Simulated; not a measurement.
# GeHO (quartet): wave-function methods side by side at angle O2–Ge1–H3 = 86.7°, cc-pVDZ

Aim: climb from Hartree-Fock through coupled cluster and multireference methods for GeHO (quartet) at one geometry and basis, and see what each rung misses.

Program: an electronic-structure code, Gaussian basis. Level of theory: cc-pVDZ, core rule «outside noble gas», up to 15 orbitals frozen. These are calculated values, not measurements.

Plan: UHF; CCSD(T) on ROHF; CCSD(T) on UHF; BCCD(T) on ROHF; CISD; CCSDT(Q) on ROHF; CCSDT(Q) on UHF; CASSCF and MRCISD+Q, 5 electrons in 5 orbitals; CASSCF and NEVPT2, 5 electrons in 5 orbitals; CASSCF and MRCISD+Q, 11 electrons in 9 orbitals; CASSCF and NEVPT4(SD), 11 electrons in 9 orbitals; CASSCF and NEVPT2, 11 electrons in 9 orbitals.

30 further runs of the same task are left out: 15 for a known fault of the program, 12 that didn't finish, 3 set aside as unsound or not needed.

## 1. What is computed

The geometry derives from a PBE0/def2-TZVP stationary point (not a proven minimum). One angle is set to the value named; bond lengths are kept. No spin-orbit coupling is included. The filled d shell of Ge may be among the frozen orbitals whatever the setting's name suggests; the logs give the count.

3 atoms, charge 0, spin multiplicity 4.

Atoms are counted from 1 here; the program's logs count them from 0.

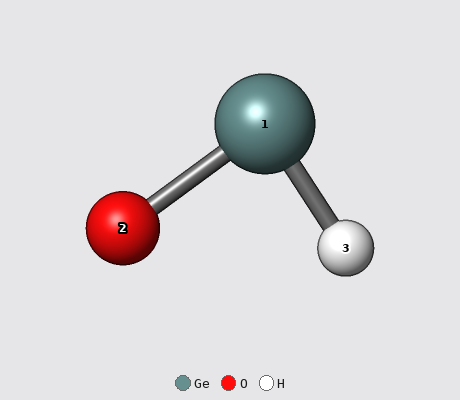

The structure; germanium teal, oxygen red, hydrogen white; atoms are numbered from 1 in the order of the file.

In the tables R marks a restricted open-shell determinant and U an unrestricted one; 'pair' is the active space of 5 electrons in 5 orbitals; 'valence' is the active space of 11 electrons in 9 orbitals; energies count from the table's Hartree-Fock row.

## 2. UHF

The input, in.yaml:

```yaml
crystal:
  periodic: [false, false, false]
  atoms:
    - {symbol: Ge, position_ang: [0.000000, -0.117904, 0.310950]}
    - {symbol: O, position_ang: [0.000000, 0.447398, -1.455906]}
    - {symbol: H, position_ang: [0.000000, 1.395347, 0.700668]}
basis:
  gaussian: {orbitals: cc-pVDZ}
magnetization: {spin_polarized: true, initial_magnetization: 3}
hamiltonian: {xc: hf}
output: {orbitals: {seedname: orbitals}}
```

Run with:

```bash
> dft run in.yaml --threads 1 --pin off --events-out ev --progress --plain --max-ram 2393MiB
```

The program printed:

```text
Functional definition: HF
  name "HF"
  cite "Fock, Z. Phys. 61, 126 (1930) doi:10.1007/BF01340294"
  parent pbe
  exchange = exact_x
  correlation = 0
500 factors; integrals over basis functions are off by at most 1.1e-3 eV
mean field evaluation 1: about -58520.5324 eV, gradient 1.3e1 eV
mean field evaluation 2: about -58520.5559 eV, gradient 1.3e1 eV
mean field evaluation 4: about -58522.0386 eV, gradient 2.9e0 eV
mean field evaluation 8: about -58522.2896 eV, gradient 7.2e-1 eV
mean field evaluation 16: about -58522.3464 eV, gradient 2.3e-5 eV
mean field evaluation 32: about -58522.3046 eV, gradient 1.7e-1 eV
mean field evaluation 64: about -58520.7709 eV, gradient 1.5e1 eV
mean field evaluation 96: about -58522.2670 eV, gradient 3.6e-2 eV
mean field evaluation 128: about -58522.3464 eV, gradient 2.0e-2 eV
mean field evaluation 160: about -58522.3460 eV, gradient 1.0e-1 eV
mean field -58522.34644557 eV, -2150.6565640037 hartree, gradient 7.9e-6 eV, S^2 3.770213; 4 other end points of the search recorded, 0 dependent functions left out
reference -58522.34644557 eV, -2150.6565640037 hartree; 22, 19 occupied and 24, 27 virtual orbitals, 500 factors
Total energy: -58522.34644557 eV, -2150.6565640037 hartree
```

It took 2.4 s on 1 thread of Arm Neoverse V1, shared host.

From the report: ⟨S²⟩ of the determinant 3.770 (pure quartet: 3.75).

## 3. CCSD(T) on ROHF

Edit in.yaml of step 2 so:

```diff
@@ -8,4 +8,4 @@
   gaussian: {orbitals: cc-pVDZ}
-magnetization: {spin_polarized: true, initial_magnetization: 3}
-hamiltonian: {xc: hf}
-output: {orbitals: {seedname: orbitals}}
+magnetization: {spin_polarized: false, initial_magnetization: 3}
+correlation: {method: ccsd_t, electrons: outside_noble_gas}
+output: {forces: true}
```

Launched as before.

The program printed, cut to the lines that bear on the results:

```text
Functional definition: HF
  name "HF"
  cite "Fock, Z. Phys. 61, 126 (1930) doi:10.1007/BF01340294"
  parent pbe
[...]
500 factors; integrals over basis functions are off by at most 1.1e-3 eV
[...]
mean field -58522.14910607 eV, -2150.6493119108 hartree, gradient 2.3e-6 eV, S^2 3.750000; 11 other end points of the search recorded, 0 dependent functions left out
[...]
determinant -58522.14910607 eV, -2150.6493119108 hartree, with singles and doubles -58528.51722901 eV, -2150.8833361123 hartree
determinant -58522.03884469 eV, -2150.6452598797 hartree, with singles and doubles -58528.47443993 eV, -2150.8817636426 hartree
determinant -58519.22440103 eV, -2150.5418309830 hartree, with singles and doubles -58525.79879267 eV, -2150.7834354195 hartree
determinant -58518.78750935 eV, -2150.5257755096 hartree, with singles and doubles -58525.41107705 eV, -2150.7691871333 hartree
[...]
15 core orbitals not correlated: weight in the atoms' cores, before any rotation towards them, 0.995 or more for the frozen orbitals, at most 0.005 for the correlated occupied ones
reference -58522.14910607 eV, -2150.6493119108 hartree; 7, 4 occupied and 24, 27 virtual orbitals, 500 factors
second order -5.54211829 eV of doubles, -0.10818338 eV of singles
cycle   1  -6.37531206 eV  change    4.1e-6 eV  update   2.8e-6
[...]
cycle   9  -6.37531355 eV  change    1.5e-9 eV  update   5.5e-8
perturbative correction -0.15546488 eV, -0.0057132291 hartree
[...]
Total energy: -58528.67988451 eV, -2150.8893135917 hartree
Atom 0 at     0.000000    -0.117904     0.310950 Å, force     0.000000     0.531740    -0.185075 eV/Å
Atom 1 at     0.000000     0.447398    -1.455906 Å, force     0.000000    -0.495366    -0.612904 eV/Å
Atom 2 at     0.000000     1.395347     0.700668 Å, force    -0.000000    -0.036374     0.797979 eV/Å
Dipole moment:     0.000000    -0.231116     0.354698 e Å
```

Wall time 12 s (1 thread of Arm Neoverse V1, shared host).

From the report: correlation -6.5308 eV; T1 0.036; largest double amplitude 0.04.

## 4. CCSD(T) on UHF

Edit in.yaml of step 3 so:

```diff
@@ -8,3 +8,3 @@
   gaussian: {orbitals: cc-pVDZ}
-magnetization: {spin_polarized: false, initial_magnetization: 3}
+magnetization: {spin_polarized: true, initial_magnetization: 3}
 correlation: {method: ccsd_t, electrons: outside_noble_gas}
```

Same command.

The program printed, cut to the lines that bear on the results:

```text
Functional definition: HF
  name "HF"
  cite "Fock, Z. Phys. 61, 126 (1930) doi:10.1007/BF01340294"
  parent pbe
[...]
500 factors; integrals over basis functions are off by at most 1.1e-3 eV
[...]
mean field -58522.34644557 eV, -2150.6565640037 hartree, gradient 2.7e-6 eV, S^2 3.770212; 16 other end points of the search recorded, 0 dependent functions left out
determinant -58522.34644557 eV, -2150.6565640037 hartree, with singles and doubles -58528.53532293 eV, -2150.8840010515 hartree
determinant -58522.26704838 eV, -2150.6536462107 hartree, with singles and doubles -58528.49438033 eV, -2150.8824964387 hartree
determinant -58520.52149673 eV, -2150.5894983706 hartree, with singles and doubles -58526.95760779 eV, -2150.8260210897 hartree
determinant -58520.29103257 eV, -2150.5810289689 hartree, with singles and doubles -58526.15253173 eV, -2150.7964350901 hartree
[...]
15 core orbitals not correlated: weight in the atoms' cores, before any rotation towards them, 0.994 or more for the frozen orbitals, at most 0.006 for the correlated occupied ones
reference -58522.34644557 eV, -2150.6565640037 hartree; 7, 4 occupied and 24, 27 virtual orbitals, 500 factors
second order -5.46694310 eV of doubles, -0.00000000 eV of singles
cycle   1  -6.19361307 eV  change   -7.2e-7 eV  update   3.1e-6
[...]
cycle  11  -6.19361504 eV  change    5.5e-9 eV  update   4.4e-8
perturbative correction -0.15084346 eV, -0.0055433948 hartree
[...]
Total energy: -58528.69090407 eV, -2150.8897185530 hartree
Atom 0 at     0.000000    -0.117904     0.310950 Å, force    -0.000000     0.535859    -0.191576 eV/Å
Atom 1 at     0.000000     0.447398    -1.455906 Å, force     0.000000    -0.497029    -0.604615 eV/Å
Atom 2 at     0.000000     1.395347     0.700668 Å, force    -0.000000    -0.038830     0.796191 eV/Å
Dipole moment:     0.000000    -0.232091     0.356116 e Å
```

It took 13 s on 1 thread of Arm Neoverse V1, shared host.

From the report: ⟨S²⟩ of the determinant 3.770 (pure quartet: 3.75); correlation -6.3445 eV; T1 0.028; largest double amplitude 0.04.

## 5. BCCD(T) on ROHF

Edit in.yaml of step 4 so:

```diff
@@ -8,4 +8,3 @@
   gaussian: {orbitals: cc-pVDZ}
-magnetization: {spin_polarized: true, initial_magnetization: 3}
-correlation: {method: ccsd_t, electrons: outside_noble_gas}
-output: {forces: true}
+magnetization: {spin_polarized: false, initial_magnetization: 3}
+correlation: {method: bccd_t, electrons: outside_noble_gas}
```

The command is unchanged.

The program printed, cut to the lines that bear on the results:

```text
Functional definition: HF
  name "HF"
  cite "Fock, Z. Phys. 61, 126 (1930) doi:10.1007/BF01340294"
  parent pbe
[...]
500 factors; integrals over basis functions are off by at most 1.1e-3 eV
[...]
mean field -58522.14910607 eV, -2150.6493119108 hartree, gradient 2.3e-6 eV, S^2 3.750000; 11 other end points of the search recorded, 0 dependent functions left out
[...]
determinant -58522.14910607 eV, -2150.6493119108 hartree, with singles and doubles -58528.51722901 eV, -2150.8833361123 hartree
determinant -58522.03884469 eV, -2150.6452598797 hartree, with singles and doubles -58528.47443993 eV, -2150.8817636426 hartree
determinant -58519.22440103 eV, -2150.5418309830 hartree, with singles and doubles -58525.79879267 eV, -2150.7834354195 hartree
determinant -58518.78750935 eV, -2150.5257755096 hartree, with singles and doubles -58525.41107705 eV, -2150.7691871333 hartree
determinant -58522.14910607 eV, -2150.6493119108 hartree, with singles and doubles -58528.52442227 eV, -2150.8836004597 hartree
determinant -58522.03884469 eV, -2150.6452598797 hartree, with singles and doubles -58528.48660866 eV, -2150.8822108350 hartree
15 core orbitals not correlated: weight in the atoms' cores, before any rotation towards them, 0.995 or more for the frozen orbitals, at most 0.005 for the correlated occupied ones
reference -58522.14910607 eV, -2150.6493119108 hartree; 7, 4 occupied and 24, 27 virtual orbitals, 500 factors
second order -5.54211829 eV of doubles, -0.10818338 eV of singles
cycle   1  -6.35458319 eV  change    2.1e-2 eV  update   1.7e-2
[...]
cycle  13  -6.35499420 eV  change   -3.6e-6 eV  update   8.1e-6
perturbative correction -0.17518482 eV, -0.0064379236 hartree
Total energy: -58528.67928509 eV, -2150.8892915635 hartree
```

It took 8.5 s on 1 thread of Arm Neoverse V1, shared host.

From the report: correlation -6.5302 eV; largest double amplitude 0.04.

## 6. CISD

Edit in.yaml of step 5 so:

```diff
@@ -9,2 +9,2 @@
 magnetization: {spin_polarized: false, initial_magnetization: 3}
-correlation: {method: bccd_t, electrons: outside_noble_gas}
+correlation: {active_space: {ras: {orbitals: [4, 3, 24], electrons: 11, max_holes: 2, max_particles: 2}, fixed_orbitals: true}}
```

The command is unchanged.

The program printed, cut to the lines that bear on the results:

```text
Functional definition: HF
  name "HF"
  cite "Fock, Z. Phys. 61, 126 (1930) doi:10.1007/BF01340294"
  parent pbe
[...]
500 factors; integrals over basis functions are off by at most 1.1e-3 eV
[...]
mean field -58522.14910607 eV, -2150.6493119108 hartree, gradient 2.3e-6 eV, S^2 3.750000; 9 other end points of the search recorded, 0 dependent functions left out
reference -58522.14910607 eV, -2150.6493119108 hartree; 22, 19 occupied and 24, 27 virtual orbitals, 500 factors
state -58528.14562388 eV, -2150.8696798755 hartree
Total energy: -58528.14562388 eV, -2150.8696798755 hartree
```

Run time: 6 s. Hardware: 1 thread of Arm Neoverse V1, shared host.

From the report: 62,067 determinants.

## 7. CCSDT(Q) on ROHF

Edit in.yaml of step 6 so:

```diff
@@ -9,2 +9,2 @@
 magnetization: {spin_polarized: false, initial_magnetization: 3}
-correlation: {active_space: {ras: {orbitals: [4, 3, 24], electrons: 11, max_holes: 2, max_particles: 2}, fixed_orbitals: true}}
+correlation: {method: ccsdt_q, electrons: outside_noble_gas}
```

Same command.

The program printed, cut to the lines that bear on the results:

```text
Functional definition: HF
  name "HF"
  cite "Fock, Z. Phys. 61, 126 (1930) doi:10.1007/BF01340294"
  parent pbe
[...]
869 factors; integrals over basis functions are off by at most 2.3e-7 eV
[...]
mean field -58522.14932721 eV, -2150.6493200376 hartree, gradient 2.9e-6 eV, S^2 3.750000; 11 other end points of the search recorded, 0 dependent functions left out
[...]
determinant -58522.14932721 eV, -2150.6493200376 hartree, with singles and doubles -58528.51745478 eV, -2150.8833444093 hartree
determinant -58522.03906510 eV, -2150.6452679798 hartree, with singles and doubles -58528.47466552 eV, -2150.8817719330 hartree
determinant -58519.22465113 eV, -2150.5418401739 hartree, with singles and doubles -58525.79906319 eV, -2150.7834453610 hartree
determinant -58518.78777010 eV, -2150.5257850923 hartree, with singles and doubles -58525.41132851 eV, -2150.7691963741 hartree
determinant -58522.14932721 eV, -2150.6493200376 hartree, with singles and doubles -58528.52464791 eV, -2150.8836087519 hartree
determinant -58522.03906510 eV, -2150.6452679798 hartree, with singles and doubles -58528.48683392 eV, -2150.8822191132 hartree
15 core orbitals not correlated: weight in the atoms' cores, before any rotation towards them, 0.995 or more for the frozen orbitals, at most 0.005 for the correlated occupied ones
reference -58522.14932721 eV, -2150.6493200376 hartree; 7, 4 occupied and 24, 27 virtual orbitals, 869 factors
second order -5.54213915 eV of doubles, -0.10818301 eV of singles
cycle   1  -6.05834956 eV  change   -4.1e-1 eV  update   8.6e-2
[...]
cycle  27  -6.56124143 eV  change   -1.7e-7 eV  update   9.8e-7
perturbative correction -0.01340658 eV, -0.0004926828 hartree
Total energy: -58528.72397522 eV, -2150.8909338955 hartree
```

It took 26 s on 1 thread of Arm Neoverse V1, shared host; peak memory 0.32 GiB.

From the report: correlation -6.5746 eV; T1 0.039; largest double amplitude 0.04.

## 8. CCSDT(Q) on UHF

Edit in.yaml of step 7 so:

```diff
@@ -8,3 +8,3 @@
   gaussian: {orbitals: cc-pVDZ}
-magnetization: {spin_polarized: false, initial_magnetization: 3}
+magnetization: {spin_polarized: true, initial_magnetization: 3}
 correlation: {method: ccsdt_q, electrons: outside_noble_gas}
```

The command is unchanged.

The program printed, cut to the lines that bear on the results:

```text
Functional definition: HF
  name "HF"
  cite "Fock, Z. Phys. 61, 126 (1930) doi:10.1007/BF01340294"
  parent pbe
[...]
869 factors; integrals over basis functions are off by at most 2.3e-7 eV
[...]
mean field -58522.34666681 eV, -2150.6565721339 hartree, gradient 5.0e-6 eV, S^2 3.770213; 16 other end points of the search recorded, 0 dependent functions left out
determinant -58522.34666681 eV, -2150.6565721339 hartree, with singles and doubles -58528.53554894 eV, -2150.8840093574 hartree
determinant -58522.26726882 eV, -2150.6536543117 hartree, with singles and doubles -58528.49460587 eV, -2150.8825047273 hartree
determinant -58520.52174062 eV, -2150.5895073334 hartree, with singles and doubles -58526.95785346 eV, -2150.8260301179 hartree
determinant -58520.29124814 eV, -2150.5810368909 hartree, with singles and doubles -58526.15275491 eV, -2150.7964432917 hartree
determinant -58519.50952502 eV, -2150.5523090964 hartree, with singles and doubles -58525.81864544 eV, -2150.7841649951 hartree
determinant -58519.09283124 eV, -2150.5369958824 hartree, with singles and doubles -58525.43504046 eV, -2150.7700677724 hartree
determinant -58522.34666681 eV, -2150.6565721339 hartree, with singles and doubles -58528.54028404 eV, -2150.8841833691 hartree
determinant -58522.26726882 eV, -2150.6536543117 hartree, with singles and doubles -58528.50201889 eV, -2150.8827771508 hartree
15 core orbitals not correlated: weight in the atoms' cores, before any rotation towards them, 0.994 or more for the frozen orbitals, at most 0.006 for the correlated occupied ones
reference -58522.34666681 eV, -2150.6565721339 hartree; 7, 4 occupied and 24, 27 virtual orbitals, 869 factors
second order -5.46696307 eV of doubles, -0.00000000 eV of singles
cycle   1  -5.88745726 eV  change   -4.2e-1 eV  update   8.4e-2
[...]
cycle  27  -6.37531037 eV  change   -4.8e-8 eV  update   9.7e-7
perturbative correction -0.01618760 eV, -0.0005948832 hartree
Total energy: -58528.73816477 eV, -2150.8914553517 hartree
```

Wall time 29 s (1 thread of Arm Neoverse V1, shared host); peak memory 0.26 GiB.

From the report: ⟨S²⟩ of the determinant 3.770 (pure quartet: 3.75); correlation -6.3915 eV; T1 0.031; largest double amplitude 0.04.

## 9. CASSCF and MRCISD+Q, 5 electrons in 5 orbitals

Edit in.yaml of step 8 so:

```diff
@@ -8,3 +8,3 @@
   gaussian: {orbitals: cc-pVDZ}
-magnetization: {spin_polarized: true, initial_magnetization: 3}
-correlation: {method: ccsdt_q, electrons: outside_noble_gas}
+magnetization: {spin_polarized: false, initial_magnetization: 3}
+correlation: {method: fic_mrcisd_q, electrons: outside_noble_gas, active_space: {window: {electrons: 5, orbitals: 5}}}
```

Launched as before.

The program printed, cut to the lines that bear on the results:

```text
Functional definition: HF
  name "HF"
  cite "Fock, Z. Phys. 61, 126 (1930) doi:10.1007/BF01340294"
  parent pbe
[...]
500 factors; integrals over basis functions are off by at most 1.1e-3 eV
[...]
mean field -58522.14910607 eV, -2150.6493119108 hartree, gradient 2.3e-6 eV, S^2 3.750000; 9 other end points of the search recorded, 0 dependent functions left out
reference -58522.14910607 eV, -2150.6493119108 hartree; 22, 19 occupied and 24, 27 virtual orbitals, 500 factors
state -58522.79168321 eV, -2150.6729261850 hartree
contracted CI cycle   1: correlation 0.00000000 eV, 0.0000000000 hartree, residual 2.34e1 eV
contracted CI cycle   2: correlation -5.18137606 eV, -0.1904120581 hartree, residual 3.88e0 eV
contracted CI cycle   3: correlation -5.39524468 eV, -0.1982715848 hartree, residual 1.21e0 eV
contracted CI cycle   4: correlation -5.41900370 eV, -0.1991447128 hartree, residual 4.63e-1 eV
contracted CI cycle   5: correlation -5.42289124 eV, -0.1992875774 hartree, residual 2.09e-1 eV
contracted CI cycle   6: correlation -5.42362810 eV, -0.1993146563 hartree, residual 8.28e-2 eV
contracted CI cycle   7: correlation -5.42374476 eV, -0.1993189437 hartree, residual 3.30e-2 eV
contracted CI cycle   8: correlation -5.42376543 eV, -0.1993197031 hartree, residual 1.38e-2 eV
contracted CI cycle   9: correlation -5.42376904 eV, -0.1993198360 hartree, residual 5.83e-3 eV
contracted CI cycle  10: correlation -5.42376968 eV, -0.1993198595 hartree, residual 2.35e-3 eV
contracted CI cycle  11: correlation -5.42376979 eV, -0.1993198633 hartree, residual 9.25e-4 eV
state -58522.79168321 eV, -2150.6729261850 hartree; corrected -58528.65010045 eV, -2150.8882190476 hartree
Total energy: -58528.65010045 eV, -2150.8882190476 hartree
```

Run time: 4.2 s. Hardware: 1 thread of Arm Neoverse V1, shared host.

From the report: 17 determinants; active occupations 1.97, 1.00, 1.00, 1.00, 0.03.

## 10. CASSCF and NEVPT2, 5 electrons in 5 orbitals

Edit in.yaml of step 9 so:

```diff
@@ -9,2 +9,2 @@
 magnetization: {spin_polarized: false, initial_magnetization: 3}
-correlation: {method: fic_mrcisd_q, electrons: outside_noble_gas, active_space: {window: {electrons: 5, orbitals: 5}}}
+correlation: {method: sc_nevpt2, electrons: outside_noble_gas, active_space: {window: {electrons: 5, orbitals: 5}}}
```

Launched as before.

The program printed, cut to the lines that bear on the results:

```text
Functional definition: HF
  name "HF"
  cite "Fock, Z. Phys. 61, 126 (1930) doi:10.1007/BF01340294"
  parent pbe
[...]
500 factors; integrals over basis functions are off by at most 1.1e-3 eV
[...]
mean field -58522.14910607 eV, -2150.6493119108 hartree, gradient 2.3e-6 eV, S^2 3.750000; 9 other end points of the search recorded, 0 dependent functions left out
reference -58522.14910607 eV, -2150.6493119108 hartree; 22, 19 occupied and 24, 27 virtual orbitals, 500 factors
state -58522.79168321 eV, -2150.6729261850 hartree
state -58522.79168321 eV, -2150.6729261850 hartree; corrected -58527.82395865 eV, -2150.8578588965 hartree
Total energy: -58527.82395865 eV, -2150.8578588965 hartree
```

It took 3.7 s on 1 thread of Arm Neoverse V1, shared host.

From the report: 17 determinants; active occupations 1.97, 1.00, 1.00, 1.00, 0.03.

## 11. CASSCF and MRCISD+Q, 11 electrons in 9 orbitals

Edit in.yaml of step 10 so:

```diff
@@ -9,2 +9,2 @@
 magnetization: {spin_polarized: false, initial_magnetization: 3}
-correlation: {method: sc_nevpt2, electrons: outside_noble_gas, active_space: {window: {electrons: 5, orbitals: 5}}}
+correlation: {method: fic_mrcisd_q, electrons: outside_noble_gas, active_space: {window: {electrons: 11, orbitals: 9}, shells: [{species: Ge, l: s, shell: 4}, {species: Ge, l: p, shell: 4}, {species: H, l: s, shell: 1}, {species: O, l: s, shell: 2}, {species: O, l: p, shell: 2}]}}
```

Launched as before.

The program printed, cut to the lines that bear on the results:

```text
Functional definition: HF
  name "HF"
  cite "Fock, Z. Phys. 61, 126 (1930) doi:10.1007/BF01340294"
  parent pbe
[...]
869 factors; integrals over basis functions are off by at most 2.3e-7 eV
[...]
mean field -58522.14932721 eV, -2150.6493200376 hartree, gradient 2.9e-6 eV, S^2 3.750000; 9 other end points of the search recorded, 0 dependent functions left out
reference -58522.14932721 eV, -2150.6493200376 hartree; 22, 19 occupied and 24, 27 virtual orbitals, 869 factors
state -58523.50822383 eV, -2150.6992585671 hartree
contracted CI cycle   1: correlation 0.00000000 eV, 0.0000000000 hartree, residual 2.27e1 eV
contracted CI cycle   2: correlation -4.67393125 eV, -0.1717638054 hartree, residual 4.07e0 eV
contracted CI cycle   3: correlation -4.86425908 eV, -0.1787582241 hartree, residual 9.45e-1 eV
contracted CI cycle   4: correlation -4.87568160 eV, -0.1791779939 hartree, residual 2.37e-1 eV
contracted CI cycle   5: correlation -4.87633544 eV, -0.1792020220 hartree, residual 5.82e-2 eV
contracted CI cycle   6: correlation -4.87637658 eV, -0.1792035338 hartree, residual 1.50e-2 eV
contracted CI cycle   7: correlation -4.87637934 eV, -0.1792036354 hartree, residual 3.78e-3 eV
contracted CI cycle   8: correlation -4.87637952 eV, -0.1792036419 hartree, residual 9.43e-4 eV
state -58523.50822383 eV, -2150.6992585671 hartree; corrected -58528.68503486 eV, -2150.8895028636 hartree
Total energy: -58528.68503486 eV, -2150.8895028636 hartree
Checks for a lower state left out: starts, orbital_swaps
```

Wall time 6.5 s (1 thread of Arm Neoverse V1, shared host); peak memory 0.34 GiB.

From the report: 2,324 determinants; active occupations 2.00, 1.99, 1.98, 1.95, 1.01, 1.01, 1.00, 0.04, 0.03.

(Continued in part 2 of 2.)
